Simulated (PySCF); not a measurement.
**From one method to the next for TeP**

Aim: see what other levels and later steps give for TeP.

Program: PySCF 2.14.0. Level of theory: method and basis as typed in the scripts. These are calculated values, not measurements.

10 further runs of the same task are left out: 1 for a known fault of the program, 9 that didn't finish.

## (1) Starting geometry

TeP: 2 atoms, charge 0, spin multiplicity 2.

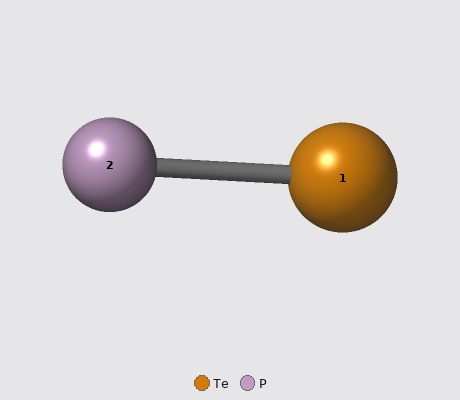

As it starts; tellurium orange, phosphorus pink; atoms are numbered from 1 in the order of the file.

## (2) Base script

The input, input.py:

```python
from pyscf import gto, dft

mol = gto.M(
    atom='Te 0 0 0; P 0 0 2.504',
    basis='lanl2dz',
    ecp={'Te': 'lanl2dz', 'P': 'lanl2dz'},
    charge=0,
    spin=1,
    verbose=4,
)
mf = dft.UKS(mol, xc='m06')
mf.kernel()
mf.dip_moment()
print('orbital energies (hartree):', [e[max(0, n-3):n+3].round(4) for e, n in zip(mf.mo_energy, mol.nelec)])
```

Run with:

```
$ python input.py
```

The program printed:

```text
PySCF version 2.14.0

[INPUT] verbose = 4
[INPUT] num. atoms = 2
[INPUT] num. electrons = 11
[INPUT] charge = 0
[INPUT] spin (= nelec alpha-beta = 2S) = 1
[INPUT] symmetry False subgroup None
[INPUT] Mole.unit = angstrom
[INPUT] Symbol           X                Y                Z      unit          X                Y                Z       unit  Magmom
[INPUT]  1 Te     0.000000000000   0.000000000000   0.000000000000 AA    0.000000000000   0.000000000000   0.000000000000 Bohr   0.0
[INPUT]  2 P      0.000000000000   0.000000000000   2.504000000000 AA    0.000000000000   0.000000000000   4.731874215911 Bohr   0.0

nuclear repulsion = 6.33998255894569
number of shells = 8
number of NR pGTOs = 24
number of NR cGTOs = 16
basis = lanl2dz
ecp = {'Te': 'lanl2dz', 'P': 'lanl2dz'}

******** <class 'pyscf.dft.uks.UKS'> ********
method = UKS
initial guess = minao
damping factor = 0
level_shift factor = 0
DIIS = <class 'pyscf.scf.diis.CDIIS'>
diis_start_cycle = 1
diis_space = 8
diis_damp = 0
SCF conv_tol = 1e-09
SCF conv_tol_grad = None
SCF max_cycles = 50
direct_scf = True
direct_scf_tol = 1e-13
number electrons alpha = 6  beta = 5
XC library pyscf.dft.libxc version 7.0.0
    S. Lehtola, C. Steigemann, M. J.T. Oliveira, and M. A.L. Marques.,  SoftwareX 7, 1–5 (2018)
XC functionals = m06
    Y. Zhao and D. G. Truhlar.,  Theor. Chem. Acc. 120, 215 (2008)
    Y. Zhao and D. G. Truhlar.,  Theor. Chem. Acc. 120, 215 (2008)
radial grids:
    Treutler-Ahlrichs [JCP 102, 346 (1995); DOI:10.1063/1.469408] (M4) radial grids

becke partition: Becke, JCP 88, 2547 (1988); DOI:10.1063/1.454033
pruning grids: <function nwchem_prune>
grids dens level: 3
symmetrized grids: False
atomic radii adjust function: <function treutler_atomic_radii_adjust>
small_rho_cutoff = 0
Set gradient conv threshold to 3.16228e-05
tot grids = 41144
init E= -9.16162634350824

[... the frontier-level lines of each cycle are left out ...]

cycle= 1 E= -14.2280578747176  delta_E= -5.07  |g|= 0.449  |ddm|=  3.1
cycle= 2 E= -13.413797715646  delta_E= 0.814  |g|= 0.941  |ddm|= 1.69
cycle= 3 E= -14.294771668918  delta_E= -0.881  |g|= 0.383  |ddm|= 1.37
cycle= 4 E= -14.4675075745631  delta_E= -0.173  |g|= 0.0159  |ddm|= 0.481
cycle= 5 E= -14.4681203410485  delta_E= -0.000613  |g|= 0.00455  |ddm|= 0.0536
cycle= 6 E= -14.468280048214  delta_E= -0.00016  |g|= 0.00302  |ddm|= 0.022
cycle= 7 E= -14.4684356535399  delta_E= -0.000156  |g|= 0.00253  |ddm|= 0.029
cycle= 8 E= -14.468573598645  delta_E= -0.000138  |g|= 0.00102  |ddm|= 0.0492
cycle= 9 E= -14.4685815075217  delta_E= -7.91e-06  |g|= 0.000209  |ddm|= 0.0125
cycle= 10 E= -14.4685816024283  delta_E= -9.49e-08  |g|= 0.000148  |ddm|= 0.00121
cycle= 11 E= -14.4685816263463  delta_E= -2.39e-08  |g|= 2.84e-05  |ddm|= 0.000209
cycle= 12 E= -14.4685816274918  delta_E= -1.15e-09  |g|= 3.14e-06  |ddm|= 7.14e-05
cycle= 13 E= -14.4685816275271  delta_E= -3.52e-11  |g|= 1.34e-06  |ddm|= 1.65e-05
Extra cycle  E= -14.4685816275249  delta_E= 2.19e-12  |g|= 3.62e-06  |ddm|= 9.9e-06
converged SCF energy = -14.4685816275249  <S^2> = 0.80143202  2S+1 = 2.0507872
Dipole moment(X, Y, Z, Debye):  0.00000,  0.00000, -0.34646
orbital energies (hartree): [array([-0.2947, -0.2832, -0.2201, -0.1581, -0.0514,  0.3225]), array([-0.3066, -0.2781, -0.2624, -0.1439, -0.1291, -0.0474])]
```

Wall time 2.2 s (1 thread, shared host).

It gives: E(SCF) = -14.468582 Eh, 13 cycles, ⟨S²⟩ = 0.801, μ = 0.35 D.

The bond length is a typed value, not an optimised one.

## (3) Stability test

Run 1 changes step after the SCF: none → stability.

input.py: that of step 2 with these lines changed.

```diff
@@ -12,2 +12,3 @@
 mf.kernel()
+mf.stability(internal=True, external=True)
 mf.dip_moment()
```

Run with:

```
$ python input.py
```

The program printed:

```text
PySCF version 2.14.0

[INPUT] verbose = 4
[INPUT] num. atoms = 2
[INPUT] num. electrons = 11
[INPUT] charge = 0
[INPUT] spin (= nelec alpha-beta = 2S) = 1
[INPUT] symmetry False subgroup None
[INPUT] Mole.unit = angstrom
[INPUT] Symbol           X                Y                Z      unit          X                Y                Z       unit  Magmom
[INPUT]  1 Te     0.000000000000   0.000000000000   0.000000000000 AA    0.000000000000   0.000000000000   0.000000000000 Bohr   0.0
[INPUT]  2 P      0.000000000000   0.000000000000   2.504000000000 AA    0.000000000000   0.000000000000   4.731874215911 Bohr   0.0

nuclear repulsion = 6.33998255894569
number of shells = 8
number of NR pGTOs = 24
number of NR cGTOs = 16
basis = lanl2dz
ecp = {'Te': 'lanl2dz', 'P': 'lanl2dz'}

******** <class 'pyscf.dft.uks.UKS'> ********
method = UKS
initial guess = minao
damping factor = 0
level_shift factor = 0
DIIS = <class 'pyscf.scf.diis.CDIIS'>
diis_start_cycle = 1
diis_space = 8
diis_damp = 0
SCF conv_tol = 1e-09
SCF conv_tol_grad = None
SCF max_cycles = 50
direct_scf = True
direct_scf_tol = 1e-13
number electrons alpha = 6  beta = 5
XC library pyscf.dft.libxc version 7.0.0
    S. Lehtola, C. Steigemann, M. J.T. Oliveira, and M. A.L. Marques.,  SoftwareX 7, 1–5 (2018)
XC functionals = m06
    Y. Zhao and D. G. Truhlar.,  Theor. Chem. Acc. 120, 215 (2008)
    Y. Zhao and D. G. Truhlar.,  Theor. Chem. Acc. 120, 215 (2008)
radial grids:
    Treutler-Ahlrichs [JCP 102, 346 (1995); DOI:10.1063/1.469408] (M4) radial grids

becke partition: Becke, JCP 88, 2547 (1988); DOI:10.1063/1.454033
pruning grids: <function nwchem_prune>
grids dens level: 3
symmetrized grids: False
atomic radii adjust function: <function treutler_atomic_radii_adjust>
small_rho_cutoff = 0
Set gradient conv threshold to 3.16228e-05
tot grids = 41144
init E= -9.16162634350824

[... the frontier-level lines of each cycle are left out ...]

cycle= 1 E= -14.2280578747176  delta_E= -5.07  |g|= 0.449  |ddm|=  3.1
cycle= 2 E= -13.413797715646  delta_E= 0.814  |g|= 0.941  |ddm|= 1.69
cycle= 3 E= -14.294771668918  delta_E= -0.881  |g|= 0.383  |ddm|= 1.37
cycle= 4 E= -14.4675075745631  delta_E= -0.173  |g|= 0.0159  |ddm|= 0.481
cycle= 5 E= -14.4681203410485  delta_E= -0.000613  |g|= 0.00455  |ddm|= 0.0536
cycle= 6 E= -14.468280048214  delta_E= -0.00016  |g|= 0.00302  |ddm|= 0.022
cycle= 7 E= -14.4684356535399  delta_E= -0.000156  |g|= 0.00253  |ddm|= 0.029
cycle= 8 E= -14.468573598645  delta_E= -0.000138  |g|= 0.00102  |ddm|= 0.0492
cycle= 9 E= -14.4685815075217  delta_E= -7.91e-06  |g|= 0.000209  |ddm|= 0.0125
cycle= 10 E= -14.4685816024283  delta_E= -9.49e-08  |g|= 0.000148  |ddm|= 0.00121
cycle= 11 E= -14.4685816263463  delta_E= -2.39e-08  |g|= 2.84e-05  |ddm|= 0.000209
cycle= 12 E= -14.4685816274918  delta_E= -1.15e-09  |g|= 3.14e-06  |ddm|= 7.14e-05
cycle= 13 E= -14.4685816275271  delta_E= -3.52e-11  |g|= 1.34e-06  |ddm|= 1.65e-05
Extra cycle  E= -14.4685816275249  delta_E= 2.19e-12  |g|= 3.62e-06  |ddm|= 9.9e-06
converged SCF energy = -14.4685816275249  <S^2> = 0.80143202  2S+1 = 2.0507872
uhf_internal: lowest eigs of H = [-1.45504467e-06  5.75536604e-02  1.13685564e-01]
<class 'pyscf.dft.uks.UKS'> wavefunction is stable in the internal stability analysis
uhf_real2complex: lowest eigs of H = [-0.00661733  0.04779956  0.06776718]
<class 'pyscf.dft.uks.UKS'> wavefunction has an real -> complex instability
uhf_external: lowest eigs of H = [-0.03645177  0.00039603  0.00450577]
<class 'pyscf.dft.uks.UKS'> wavefunction has an UHF/UKS -> GHF/GKS instability
Dipole moment(X, Y, Z, Debye):  0.00000,  0.00000, -0.34646
orbital energies (hartree): [array([-0.2947, -0.2832, -0.2201, -0.1581, -0.0514,  0.3225]), array([-0.3066, -0.2781, -0.2624, -0.1439, -0.1291, -0.0474])]
```

Run time: 5.7 s. Hardware: 1 thread, shared host.

Result: E(SCF) = -14.468582 Eh (no change), 13 cycles, ⟨S²⟩ = 0.801, μ = 0.35 D, internal stable; real -> complex unstable; UHF/UKS -> GHF/GKS unstable.

## (4) Population analysis

Run 2 changes step after the SCF: none → analyze.

input.py: that of step 2 with these lines changed.

```diff
@@ -12,2 +12,3 @@
 mf.kernel()
+mf.mulliken_pop()
 mf.dip_moment()
```

Run with:

```
$ python input.py
```

The program printed:

```text
PySCF version 2.14.0

[INPUT] verbose = 4
[INPUT] num. atoms = 2
[INPUT] num. electrons = 11
[INPUT] charge = 0
[INPUT] spin (= nelec alpha-beta = 2S) = 1
[INPUT] symmetry False subgroup None
[INPUT] Mole.unit = angstrom
[INPUT] Symbol           X                Y                Z      unit          X                Y                Z       unit  Magmom
[INPUT]  1 Te     0.000000000000   0.000000000000   0.000000000000 AA    0.000000000000   0.000000000000   0.000000000000 Bohr   0.0
[INPUT]  2 P      0.000000000000   0.000000000000   2.504000000000 AA    0.000000000000   0.000000000000   4.731874215911 Bohr   0.0

nuclear repulsion = 6.33998255894569
number of shells = 8
number of NR pGTOs = 24
number of NR cGTOs = 16
basis = lanl2dz
ecp = {'Te': 'lanl2dz', 'P': 'lanl2dz'}

******** <class 'pyscf.dft.uks.UKS'> ********
method = UKS
initial guess = minao
damping factor = 0
level_shift factor = 0
DIIS = <class 'pyscf.scf.diis.CDIIS'>
diis_start_cycle = 1
diis_space = 8
diis_damp = 0
SCF conv_tol = 1e-09
SCF conv_tol_grad = None
SCF max_cycles = 50
direct_scf = True
direct_scf_tol = 1e-13
number electrons alpha = 6  beta = 5
XC library pyscf.dft.libxc version 7.0.0
    S. Lehtola, C. Steigemann, M. J.T. Oliveira, and M. A.L. Marques.,  SoftwareX 7, 1–5 (2018)
XC functionals = m06
    Y. Zhao and D. G. Truhlar.,  Theor. Chem. Acc. 120, 215 (2008)
    Y. Zhao and D. G. Truhlar.,  Theor. Chem. Acc. 120, 215 (2008)
radial grids:
    Treutler-Ahlrichs [JCP 102, 346 (1995); DOI:10.1063/1.469408] (M4) radial grids

becke partition: Becke, JCP 88, 2547 (1988); DOI:10.1063/1.454033
pruning grids: <function nwchem_prune>
grids dens level: 3
symmetrized grids: False
atomic radii adjust function: <function treutler_atomic_radii_adjust>
small_rho_cutoff = 0
Set gradient conv threshold to 3.16228e-05
tot grids = 41144
init E= -9.16162634350824

[... the frontier-level lines of each cycle are left out ...]

cycle= 1 E= -14.2280578747176  delta_E= -5.07  |g|= 0.449  |ddm|=  3.1
cycle= 2 E= -13.413797715646  delta_E= 0.814  |g|= 0.941  |ddm|= 1.69
cycle= 3 E= -14.294771668918  delta_E= -0.881  |g|= 0.383  |ddm|= 1.37
cycle= 4 E= -14.4675075745631  delta_E= -0.173  |g|= 0.0159  |ddm|= 0.481
cycle= 5 E= -14.4681203410485  delta_E= -0.000613  |g|= 0.00455  |ddm|= 0.0536
cycle= 6 E= -14.468280048214  delta_E= -0.00016  |g|= 0.00302  |ddm|= 0.022
cycle= 7 E= -14.4684356535399  delta_E= -0.000156  |g|= 0.00253  |ddm|= 0.029
cycle= 8 E= -14.468573598645  delta_E= -0.000138  |g|= 0.00102  |ddm|= 0.0492
cycle= 9 E= -14.4685815075217  delta_E= -7.91e-06  |g|= 0.000209  |ddm|= 0.0125
cycle= 10 E= -14.4685816024283  delta_E= -9.49e-08  |g|= 0.000148  |ddm|= 0.00121
cycle= 11 E= -14.4685816263463  delta_E= -2.39e-08  |g|= 2.84e-05  |ddm|= 0.000209
cycle= 12 E= -14.4685816274918  delta_E= -1.15e-09  |g|= 3.14e-06  |ddm|= 7.14e-05
cycle= 13 E= -14.4685816275271  delta_E= -3.52e-11  |g|= 1.34e-06  |ddm|= 1.65e-05
Extra cycle  E= -14.4685816275249  delta_E= 2.19e-12  |g|= 3.62e-06  |ddm|= 9.9e-06
converged SCF energy = -14.4685816275249  <S^2> = 0.80143202  2S+1 = 2.0507872
 ** Mulliken pop       alpha | beta **
pop of  0 Te 5s        0.36954 | 0.36716
pop of  0 Te 6s        0.62531 | 0.62296
pop of  0 Te 5px       0.52894 | 0.35309
pop of  0 Te 5py       0.25846 | 0.36403
pop of  0 Te 5pz       0.32437 | 0.35610
pop of  0 Te 6px       0.45256 | 0.36231
pop of  0 Te 6py       0.26733 | 0.35748
pop of  0 Te 6pz       0.16022 | 0.18085
pop of  1 P 3s        0.48225 | 0.47668
pop of  1 P 4s        0.52099 | 0.51823
pop of  1 P 3px       0.47234 | 0.10848
pop of  1 P 3py       0.22329 | 0.10736
pop of  1 P 3pz       0.26846 | 0.24335
pop of  1 P 4px       0.50831 | 0.17612
pop of  1 P 4py       0.28877 | 0.17114
pop of  1 P 4pz       0.24885 | 0.23466
In total             6.00000 | 5.00000
 ** Mulliken atomic charges   ( Nelec_alpha | Nelec_beta ) **
charge of  0Te =      0.04927  (     2.98673      2.96399 )
charge of  1P =     -0.04927  (     3.01327      2.03601 )
Dipole moment(X, Y, Z, Debye):  0.00000,  0.00000, -0.34646
orbital energies (hartree): [array([-0.2947, -0.2832, -0.2201, -0.1581, -0.0514,  0.3225]), array([-0.3066, -0.2781, -0.2624, -0.1439, -0.1291, -0.0474])]
```

Wall time 2.3 s (1 thread, shared host).

Outcome: E(SCF) = -14.468582 Eh (no change), 13 cycles, ⟨S²⟩ = 0.801, μ = 0.35 D.

(Continued in part 2 of 2.)
